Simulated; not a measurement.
**GaPNH (triplet): wB97M-V, B2PLYP, RPA-PBE over vertical spin and charge gaps and displaced geometries, cc-pVDZ**

How well do these functionals follow the top wave-function level for GaPNH (triplet) over vertical spin and charge gaps and displaced geometries?

Program: an electronic-structure code, Gaussian basis. Level of theory: cc-pVDZ, all electrons in the functionals, frozen cores in the correlation of double hybrids and RPA. These are calculated values, not measurements.

The runs, in order: wB97M-V, B2PLYP, RPA-PBE, at charge 0, triplet; charge 0, singlet; charge 0, quintet; charge 1, doublet; charge 1, quartet; displaced geometry v1; displaced geometry v2.

35 further runs of the same task are left out: 8 for a known fault of the program, 9 that didn't finish, 18 set aside as unsound or not needed. Runs told in other sessions of the task aren't counted.

**1. The system**

The geometry is a PBE0/def2-TZVP stationary point (not a proven minimum). No spin-orbit coupling is included. The filled d shell of Ga may be among the frozen orbitals whatever the setting's name suggests.

4 atoms, charge 0, spin multiplicity 3.

Atoms are counted from 1 here; the program's logs count them from 0.

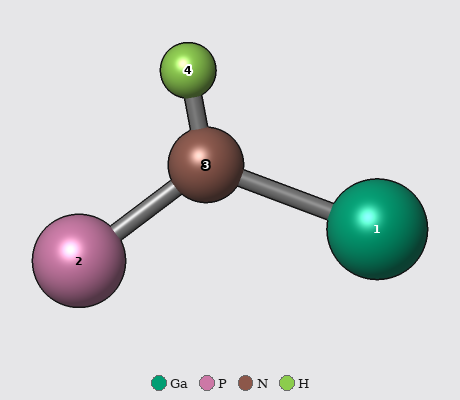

The geometry (gallium teal, phosphorus pink, nitrogen brown, hydrogen green); atoms are numbered from 1 in the order of the file.

No dispersion term is added; wB97M-V holds VV10 nonlocal correlation.

The geometry shown and the zero of energy belong to the point charge 0, triplet. The yardstick, UCCSDT(Q), and other wave-function levels (R restricted, U unrestricted, valence and pair active spaces) come from earlier runs.

**2. wB97M-V, charge 0, triplet**

The input, in.yaml:

```yaml
crystal:
  periodic: [false, false, false]
  atoms:
    - {symbol: Ga, position_ang: [0.000000, 0.068058, 1.074262]}
    - {symbol: P, position_ang: [0.000000, 0.224776, -2.080757]}
    - {symbol: N, position_ang: [0.000000, -0.712125, -0.687525]}
    - {symbol: H, position_ang: [0.000000, -1.719206, -0.815467]}
basis:
  gaussian: {orbitals: cc-pVDZ}
magnetization: {spin_polarized: true, initial_magnetization: 2}
hamiltonian: {xc: {name: wB97M-V}}
output: {forces: true, orbitals: {seedname: orbitals}}
```

Launch:

```bash
> dft run in.yaml --threads 1 --pin off --events-out ev --progress --plain --max-ram 2393MiB
```

Standard output, cut to the lines that bear on the results:

```text
Functional definition: wB97M-V
  name "wB97M-V"
  cite "Mardirossian & Head-Gordon, J. Chem. Phys. 144, 214110 (2016) doi:10.1063/1.4952647"
  cite "Becke, J. Chem. Phys. 107, 8554 (1997) doi:10.1063/1.475007"
  cite "Vydrov & Van Voorhis, J. Chem. Phys. 133, 244103 (2010) doi:10.1063/1.3521275"
  # Of w^i u^j: cxij and so on, Table III.
[...]
  gx(w, u) = 1 - cx + cx01*u + cx10*w
  gss(w, u) = css00 + css04*u^4 + css10*w + css20*w^2 + css43*w^4*u^3
  gos(w, u) = cos00 + cos10*w + (cos20 + cos21*u)*w^2 + (cos60 + cos61*u)*w^6
[...]
      + integral(e_c_pw_mod_opposite_spin*gos(b97_w_opposite, b97_u_opposite)) + vv10(b, c)
696 factors; integrals over basis functions are off by at most 1.4e-3 eV
183 factors; integrals over basis functions are off by at most 6.9e-6 eV
[...]
mean field -63167.32243676 eV, -2321.3562832019 hartree, gradient 5.5e-5 eV, S^2 2.003375; 0 other end points of the search recorded, 0 dependent functions left out
[...]
reference -63167.32247237 eV, -2321.3562845106 hartree; 28, 26 occupied and 36, 38 virtual orbitals, 696 factors
Total energy: -63167.32247237 eV, -2321.3562845106 hartree
Atom 0 at     0.000000     0.068058     1.074262 Å, force    -0.000000     0.032134     0.079526 eV/Å
Atom 1 at     0.000000     0.224776    -2.080757 Å, force    -0.000000     0.501027    -0.776032 eV/Å
Atom 2 at     0.000000    -0.712125    -0.687525 Å, force     0.000000    -0.128078     0.771372 eV/Å
Atom 3 at     0.000000    -1.719206    -0.815467 Å, force    -0.000000    -0.405082    -0.074866 eV/Å
Dipole moment:     0.000000    -0.292320     0.292186 e Å
```

Wall time 19 s (1 thread of Arm Neoverse V1, shared host); peak memory 0.29 GiB.

From the report: ⟨S²⟩ of the determinant 2.003 (pure triplet: 2.00).

**3. wB97M-V, charge 0, singlet**

Changes to in.yaml since step 2:

```diff
@@ -9,3 +9,3 @@
   gaussian: {orbitals: cc-pVDZ}
-magnetization: {spin_polarized: true, initial_magnetization: 2}
+magnetization: {spin_polarized: true, initial_magnetization: 0}
 hamiltonian: {xc: {name: wB97M-V}}
```

Launched as before.

Standard output, cut to the lines that bear on the results:

```text
Functional definition: wB97M-V
  name "wB97M-V"
  cite "Mardirossian & Head-Gordon, J. Chem. Phys. 144, 214110 (2016) doi:10.1063/1.4952647"
  cite "Becke, J. Chem. Phys. 107, 8554 (1997) doi:10.1063/1.475007"
  cite "Vydrov & Van Voorhis, J. Chem. Phys. 133, 244103 (2010) doi:10.1063/1.3521275"
  # Of w^i u^j: cxij and so on, Table III.
[...]
  gx(w, u) = 1 - cx + cx01*u + cx10*w
  gss(w, u) = css00 + css04*u^4 + css10*w + css20*w^2 + css43*w^4*u^3
  gos(w, u) = cos00 + cos10*w + (cos20 + cos21*u)*w^2 + (cos60 + cos61*u)*w^6
[...]
      + integral(e_c_pw_mod_opposite_spin*gos(b97_w_opposite, b97_u_opposite)) + vv10(b, c)
696 factors; integrals over basis functions are off by at most 1.4e-3 eV
183 factors; integrals over basis functions are off by at most 6.9e-6 eV
[...]
mean field -63167.33919083 eV, -2321.3568989027 hartree, gradient 1.7e-5 eV, S^2 0.443407; 6 other end points of the search recorded, 0 dependent functions left out
[...]
reference -63167.33922692 eV, -2321.3569002292 hartree; 27, 27 occupied and 37, 37 virtual orbitals, 696 factors
Total energy: -63167.33922692 eV, -2321.3569002292 hartree
Atom 0 at     0.000000     0.068058     1.074262 Å, force    -0.000000     0.528126     0.103838 eV/Å
Atom 1 at     0.000000     0.224776    -2.080757 Å, force     0.000000     0.188512     0.480543 eV/Å
Atom 2 at     0.000000    -0.712125    -0.687525 Å, force    -0.000002    -0.259243    -0.390662 eV/Å
Atom 3 at     0.000000    -1.719206    -0.815467 Å, force     0.000002    -0.457395    -0.193719 eV/Å
Dipole moment:    -0.000000    -0.340912     0.336076 e Å
```

Run time: 43 s. Hardware: 1 thread of Arm Neoverse V1, shared host; peak memory 0.3 GiB.

From the report: ⟨S²⟩ of the determinant 0.443 (pure singlet: 0.00).

From charge 0, triplet: -0.017 eV.

**4. wB97M-V, charge 0, quintet**

Changes to in.yaml since step 3:

```diff
@@ -9,3 +9,3 @@
   gaussian: {orbitals: cc-pVDZ}
-magnetization: {spin_polarized: true, initial_magnetization: 0}
+magnetization: {spin_polarized: true, initial_magnetization: 4}
 hamiltonian: {xc: {name: wB97M-V}}
```

Same command.

Standard output, cut to the lines that bear on the results:

```text
Functional definition: wB97M-V
  name "wB97M-V"
  cite "Mardirossian & Head-Gordon, J. Chem. Phys. 144, 214110 (2016) doi:10.1063/1.4952647"
  cite "Becke, J. Chem. Phys. 107, 8554 (1997) doi:10.1063/1.475007"
  cite "Vydrov & Van Voorhis, J. Chem. Phys. 133, 244103 (2010) doi:10.1063/1.3521275"
  # Of w^i u^j: cxij and so on, Table III.
[...]
  gx(w, u) = 1 - cx + cx01*u + cx10*w
  gss(w, u) = css00 + css04*u^4 + css10*w + css20*w^2 + css43*w^4*u^3
  gos(w, u) = cos00 + cos10*w + (cos20 + cos21*u)*w^2 + (cos60 + cos61*u)*w^6
[...]
      + integral(e_c_pw_mod_opposite_spin*gos(b97_w_opposite, b97_u_opposite)) + vv10(b, c)
696 factors; integrals over basis functions are off by at most 1.4e-3 eV
183 factors; integrals over basis functions are off by at most 6.9e-6 eV
[...]
mean field -63163.98642024 eV, -2321.2336868561 hartree, gradient 2.3e-5 eV, S^2 6.005353; 1 other end points of the search recorded, 0 dependent functions left out
[...]
reference -63163.98645390 eV, -2321.2336880931 hartree; 29, 25 occupied and 35, 39 virtual orbitals, 696 factors
Total energy: -63163.98645390 eV, -2321.2336880931 hartree
Atom 0 at     0.000000     0.068058     1.074262 Å, force     0.000000    -0.687816    -0.779715 eV/Å
Atom 1 at     0.000000     0.224776    -2.080757 Å, force     0.000000     0.679033    -1.332018 eV/Å
Atom 2 at     0.000000    -0.712125    -0.687525 Å, force     0.000000     0.358471     1.856720 eV/Å
Atom 3 at     0.000000    -1.719206    -0.815467 Å, force    -0.000000    -0.349688     0.255013 eV/Å
Dipole moment:     0.000000    -0.167764     0.253018 e Å
```

Run time: 27 s. Hardware: 1 thread of Arm Neoverse V1, shared host; peak memory 0.3 GiB.

From the report: ⟨S²⟩ of the determinant 6.005 (pure quintet: 6.00).

From charge 0, triplet: +3.336 eV.

**5. wB97M-V, charge 1, doublet**

Changes to in.yaml since step 4:

```diff
@@ -9,3 +9,4 @@
   gaussian: {orbitals: cc-pVDZ}
-magnetization: {spin_polarized: true, initial_magnetization: 4}
+total_charge: 1
+magnetization: {spin_polarized: true, initial_magnetization: 1}
 hamiltonian: {xc: {name: wB97M-V}}
```

Launched as before.

Standard output, cut to the lines that bear on the results:

```text
Functional definition: wB97M-V
  name "wB97M-V"
  cite "Mardirossian & Head-Gordon, J. Chem. Phys. 144, 214110 (2016) doi:10.1063/1.4952647"
  cite "Becke, J. Chem. Phys. 107, 8554 (1997) doi:10.1063/1.475007"
  cite "Vydrov & Van Voorhis, J. Chem. Phys. 133, 244103 (2010) doi:10.1063/1.3521275"
  # Of w^i u^j: cxij and so on, Table III.
[...]
  gx(w, u) = 1 - cx + cx01*u + cx10*w
  gss(w, u) = css00 + css04*u^4 + css10*w + css20*w^2 + css43*w^4*u^3
  gos(w, u) = cos00 + cos10*w + (cos20 + cos21*u)*w^2 + (cos60 + cos61*u)*w^6
[...]
      + integral(e_c_pw_mod_opposite_spin*gos(b97_w_opposite, b97_u_opposite)) + vv10(b, c)
696 factors; integrals over basis functions are off by at most 1.4e-3 eV
183 factors; integrals over basis functions are off by at most 6.9e-6 eV
[...]
mean field -63160.46678864 eV, -2321.1043427806 hartree, gradient 1.6e-5 eV, S^2 0.756727; 1 other end points of the search recorded, 0 dependent functions left out
[...]
reference -63160.46682528 eV, -2321.1043441269 hartree; 27, 26 occupied and 37, 38 virtual orbitals, 696 factors
Total energy: -63160.46682528 eV, -2321.1043441269 hartree
Atom 0 at     0.000000     0.068058     1.074262 Å, force     0.000000     1.039114     2.586439 eV/Å
Atom 1 at     0.000000     0.224776    -2.080757 Å, force    -0.000000    -1.671963     2.166599 eV/Å
Atom 2 at     0.000000    -0.712125    -0.687525 Å, force     0.000000     1.463588    -4.535941 eV/Å
Atom 3 at     0.000000    -1.719206    -0.815467 Å, force    -0.000000    -0.830738    -0.217096 eV/Å
Dipole moment:     0.000000    -0.221830    -0.708532 e Å
```

Wall time 21 s (1 thread of Arm Neoverse V1, shared host); peak memory 0.29 GiB.

From the report: ⟨S²⟩ of the determinant 0.757 (pure doublet: 0.75).

From charge 0, triplet: +6.856 eV.

**6. wB97M-V, charge 1, quartet**

Changes to in.yaml since step 5:

```diff
@@ -10,4 +10,4 @@
 total_charge: 1
-magnetization: {spin_polarized: true, initial_magnetization: 1}
+magnetization: {spin_polarized: true, initial_magnetization: 3}
 hamiltonian: {xc: {name: wB97M-V}}
-output: {forces: true, orbitals: {seedname: orbitals}}
+output: {orbitals: {seedname: orbitals}}
```

Launched as before.

Standard output, cut to the lines that bear on the results:

```text
Functional definition: wB97M-V
  name "wB97M-V"
  cite "Mardirossian & Head-Gordon, J. Chem. Phys. 144, 214110 (2016) doi:10.1063/1.4952647"
  cite "Becke, J. Chem. Phys. 107, 8554 (1997) doi:10.1063/1.475007"
  cite "Vydrov & Van Voorhis, J. Chem. Phys. 133, 244103 (2010) doi:10.1063/1.3521275"
  # Of w^i u^j: cxij and so on, Table III.
[...]
  gx(w, u) = 1 - cx + cx01*u + cx10*w
  gss(w, u) = css00 + css04*u^4 + css10*w + css20*w^2 + css43*w^4*u^3
  gos(w, u) = cos00 + cos10*w + (cos20 + cos21*u)*w^2 + (cos60 + cos61*u)*w^6
[...]
      + integral(e_c_pw_mod_opposite_spin*gos(b97_w_opposite, b97_u_opposite)) + vv10(b, c)
696 factors; integrals over basis functions are off by at most 1.4e-3 eV
183 factors; integrals over basis functions are off by at most 6.9e-6 eV
[...]
mean field -63158.03015190 eV, -2321.0147980319 hartree, gradient 5.1e-5 eV, S^2 3.759045; 3 other end points of the search recorded, 0 dependent functions left out
reference -63158.03018953 eV, -2321.0147994150 hartree; 28, 25 occupied and 36, 39 virtual orbitals, 696 factors
Total energy: -63158.03018953 eV, -2321.0147994150 hartree
```

Wall time 22 s (1 thread of Arm Neoverse V1, shared host); peak memory 0.29 GiB.

From the report: ⟨S²⟩ of the determinant 3.759 (pure quartet: 3.75).

From charge 0, triplet: +9.292 eV.

**7. wB97M-V, displaced geometry v1**

The input, in.yaml:

```yaml
crystal:
  periodic: [false, false, false]
  atoms:
    - {symbol: Ga, position_ang: [-0.004997, 0.067325, 1.083965]}
    - {symbol: P, position_ang: [-0.005831, 0.207900, -2.082208]}
    - {symbol: N, position_ang: [0.042133, -0.669691, -0.731589]}
    - {symbol: H, position_ang: [-0.060643, -1.739586, -0.829728]}
basis:
  gaussian: {orbitals: cc-pVDZ}
magnetization: {spin_polarized: true, initial_magnetization: 2}
hamiltonian: {xc: {name: wB97M-V}}
output: {orbitals: {seedname: orbitals}}
```

Launched as before.

Standard output, cut to the lines that bear on the results:

```text
Functional definition: wB97M-V
  name "wB97M-V"
  cite "Mardirossian & Head-Gordon, J. Chem. Phys. 144, 214110 (2016) doi:10.1063/1.4952647"
  cite "Becke, J. Chem. Phys. 107, 8554 (1997) doi:10.1063/1.475007"
  cite "Vydrov & Van Voorhis, J. Chem. Phys. 133, 244103 (2010) doi:10.1063/1.3521275"
  # Of w^i u^j: cxij and so on, Table III.
[...]
  gx(w, u) = 1 - cx + cx01*u + cx10*w
  gss(w, u) = css00 + css04*u^4 + css10*w + css20*w^2 + css43*w^4*u^3
  gos(w, u) = cos00 + cos10*w + (cos20 + cos21*u)*w^2 + (cos60 + cos61*u)*w^6
[...]
      + integral(e_c_pw_mod_opposite_spin*gos(b97_w_opposite, b97_u_opposite)) + vv10(b, c)
698 factors; integrals over basis functions are off by at most 9.7e-4 eV
184 factors; integrals over basis functions are off by at most 7.1e-6 eV
[...]
mean field -63167.12380045 eV, -2321.3489834522 hartree, gradient 5.6e-5 eV, S^2 2.003539; 0 other end points of the search recorded, 0 dependent functions left out
reference -63167.12383599 eV, -2321.3489847584 hartree; 28, 26 occupied and 36, 38 virtual orbitals, 698 factors
Total energy: -63167.12383599 eV, -2321.3489847584 hartree
```

Run time: 18 s. Hardware: 1 thread of Arm Neoverse V1, shared host; peak memory 0.29 GiB.

From the report: ⟨S²⟩ of the determinant 2.004 (pure triplet: 2.00).

From charge 0, triplet: +0.199 eV.

**8. wB97M-V, displaced geometry v2**

The input, in.yaml:

```yaml
crystal:
  periodic: [false, false, false]
  atoms:
    - {symbol: Ga, position_ang: [0.054862, 0.069419, 1.070557]}
    - {symbol: P, position_ang: [-0.110013, 0.234511, -2.072868]}
    - {symbol: N, position_ang: [-0.033392, -0.734814, -0.687816]}
    - {symbol: H, position_ang: [0.049716, -1.797165, -0.797544]}
basis:
  gaussian: {orbitals: cc-pVDZ}
magnetization: {spin_polarized: true, initial_magnetization: 2}
hamiltonian: {xc: {name: wB97M-V}}
output: {forces: true, orbitals: {seedname: orbitals}}
```

Launched as before.

Standard output, cut to the lines that bear on the results:

```text
Functional definition: wB97M-V
  name "wB97M-V"
  cite "Mardirossian & Head-Gordon, J. Chem. Phys. 144, 214110 (2016) doi:10.1063/1.4952647"
  cite "Becke, J. Chem. Phys. 107, 8554 (1997) doi:10.1063/1.475007"
  cite "Vydrov & Van Voorhis, J. Chem. Phys. 133, 244103 (2010) doi:10.1063/1.3521275"
  # Of w^i u^j: cxij and so on, Table III.
[...]
  gx(w, u) = 1 - cx + cx01*u + cx10*w
  gss(w, u) = css00 + css04*u^4 + css10*w + css20*w^2 + css43*w^4*u^3
  gos(w, u) = cos00 + cos10*w + (cos20 + cos21*u)*w^2 + (cos60 + cos61*u)*w^6
[...]
      + integral(e_c_pw_mod_opposite_spin*gos(b97_w_opposite, b97_u_opposite)) + vv10(b, c)
698 factors; integrals over basis functions are off by at most 9.6e-4 eV
184 factors; integrals over basis functions are off by at most 6.9e-6 eV
[...]
mean field -63167.28551301 eV, -2321.3549262792 hartree, gradient 7.5e-5 eV, S^2 2.003537; 0 other end points of the search recorded, 0 dependent functions left out
[...]
reference -63167.28554876 eV, -2321.3549275929 hartree; 28, 26 occupied and 36, 38 virtual orbitals, 698 factors
Total energy: -63167.28554876 eV, -2321.3549275929 hartree
Atom 0 at     0.054862     0.069419     1.070557 Å, force    -0.015095    -0.030788    -0.044490 eV/Å
Atom 1 at    -0.110013     0.234511    -2.072868 Å, force    -0.027637     0.151720    -0.412922 eV/Å
Atom 2 at    -0.033392    -0.734814    -0.687816 Å, force     0.200452    -1.841170     0.441390 eV/Å
Atom 3 at     0.049716    -1.797165    -0.797544 Å, force    -0.157720     1.720238     0.016022 eV/Å
Dipole moment:     0.042389    -0.291886     0.288070 e Å
```

It took 19 s on 1 thread of Arm Neoverse V1, shared host; peak memory 0.29 GiB.

From the report: ⟨S²⟩ of the determinant 2.004 (pure triplet: 2.00).

From charge 0, triplet: +0.037 eV.

**9. B2PLYP, charge 0, triplet**

The input, in.yaml:

```yaml
crystal:
  periodic: [false, false, false]
  atoms:
    - {symbol: Ga, position_ang: [0.000000, 0.068058, 1.074262]}
    - {symbol: P, position_ang: [0.000000, 0.224776, -2.080757]}
    - {symbol: N, position_ang: [0.000000, -0.712125, -0.687525]}
    - {symbol: H, position_ang: [0.000000, -1.719206, -0.815467]}
basis:
  gaussian: {orbitals: cc-pVDZ}
magnetization: {spin_polarized: true, initial_magnetization: 2}
hamiltonian: {xc: {name: B2PLYP}}
correlation: {electrons: outside_noble_gas}
```

Same command.

Standard output, cut to the lines that bear on the results:

```text
Functional definition: B2PLYP
  name "B2PLYP"
  cite "Grimme, J. Chem. Phys. 124, 034108 (2006) doi:10.1063/1.2148954"
  cite "Becke, Phys. Rev. A 38, 3098 (1988) doi:10.1103/PhysRevA.38.3098"
  cite "Lee, Yang & Parr, Phys. Rev. B 37, 785 (1988) doi:10.1103/PhysRevB.37.785"
[...]
696 factors; integrals over basis functions are off by at most 1.4e-3 eV
[...]
mean field -63152.12968331 eV, -2320.7979598109 hartree, gradient 6.9e-6 eV, S^2 2.011461; 0 other end points of the search recorded, 0 dependent functions left out
20 core orbitals not correlated: weight in the atoms' cores, before any rotation towards them, 0.725 or more for the frozen orbitals, at most 0.271 for the correlated occupied ones
reference -63152.12981779 eV, -2320.7979647529 hartree; 8, 6 occupied and 36, 38 virtual orbitals, 696 factors
second order -10.12573425 eV of doubles, -0.00000000 eV of singles
Total energy: -63154.86376604 eV, -2320.8984354978 hartree
```

Run time: 4 s. Hardware: 1 thread of Arm Neoverse V1, shared host.

From the report: ⟨S²⟩ of the determinant 2.011 (pure triplet: 2.00).

**10. B2PLYP, charge 0, singlet**

Changes to in.yaml since step 9:

```diff
@@ -9,3 +9,3 @@
   gaussian: {orbitals: cc-pVDZ}
-magnetization: {spin_polarized: true, initial_magnetization: 2}
+magnetization: {spin_polarized: true, initial_magnetization: 0}
 hamiltonian: {xc: {name: B2PLYP}}
```

The command is unchanged.

Standard output, cut to the lines that bear on the results:

```text
Functional definition: B2PLYP
  name "B2PLYP"
  cite "Grimme, J. Chem. Phys. 124, 034108 (2006) doi:10.1063/1.2148954"
  cite "Becke, Phys. Rev. A 38, 3098 (1988) doi:10.1103/PhysRevA.38.3098"
  cite "Lee, Yang & Parr, Phys. Rev. B 37, 785 (1988) doi:10.1103/PhysRevB.37.785"
[...]
696 factors; integrals over basis functions are off by at most 1.4e-3 eV
[...]
mean field -63152.01567811 eV, -2320.7937701970 hartree, gradient 2.6e-6 eV, S^2 0.806652; 5 other end points of the search recorded, 0 dependent functions left out
20 core orbitals not correlated: weight in the atoms' cores, before any rotation towards them, 0.769 or more for the frozen orbitals, at most 0.227 for the correlated occupied ones
reference -63152.01581064 eV, -2320.7937750673 hartree; 7, 7 occupied and 37, 37 virtual orbitals, 696 factors
second order -10.31902251 eV of doubles, -0.00000000 eV of singles
Total energy: -63154.80194672 eV, -2320.8961636797 hartree
```

Run time: 11 s. Hardware: 1 thread of Arm Neoverse V1, shared host.

From the report: ⟨S²⟩ of the determinant 0.807 (pure singlet: 0.00). The determinant of B2PLYP (⟨S²⟩ 0.81) is far from a pure spin state, so its energy mixes those of several spin states; that is harmless only where they are near-degenerate.

From charge 0, triplet: +0.062 eV.

**11. B2PLYP, charge 0, quintet**

Changes to in.yaml since step 10:

```diff
@@ -9,3 +9,3 @@
   gaussian: {orbitals: cc-pVDZ}
-magnetization: {spin_polarized: true, initial_magnetization: 0}
+magnetization: {spin_polarized: true, initial_magnetization: 4}
 hamiltonian: {xc: {name: B2PLYP}}
```

Launched as before.

Standard output, cut to the lines that bear on the results:

```text
Functional definition: B2PLYP
  name "B2PLYP"
  cite "Grimme, J. Chem. Phys. 124, 034108 (2006) doi:10.1063/1.2148954"
  cite "Becke, Phys. Rev. A 38, 3098 (1988) doi:10.1103/PhysRevA.38.3098"
  cite "Lee, Yang & Parr, Phys. Rev. B 37, 785 (1988) doi:10.1103/PhysRevB.37.785"
[...]
696 factors; integrals over basis functions are off by at most 1.4e-3 eV
[...]
mean field -63149.09107847 eV, -2320.6862931425 hartree, gradient 4.3e-6 eV, S^2 6.013411; 3 other end points of the search recorded, 0 dependent functions left out
20 core orbitals not correlated: weight in the atoms' cores, before any rotation towards them, 0.813 or more for the frozen orbitals, at most 0.196 for the correlated occupied ones
reference -63149.09121067 eV, -2320.6862980009 hartree; 9, 5 occupied and 35, 39 virtual orbitals, 696 factors
second order -9.53773504 eV of doubles, -0.00000000 eV of singles
Total energy: -63151.66639914 eV, -2320.7809344313 hartree
```

It took 6.5 s on 1 thread of Arm Neoverse V1, shared host.

From the report: ⟨S²⟩ of the determinant 6.013 (pure quintet: 6.00).

From charge 0, triplet: +3.197 eV.

(Part 1 of 2 ends here.)
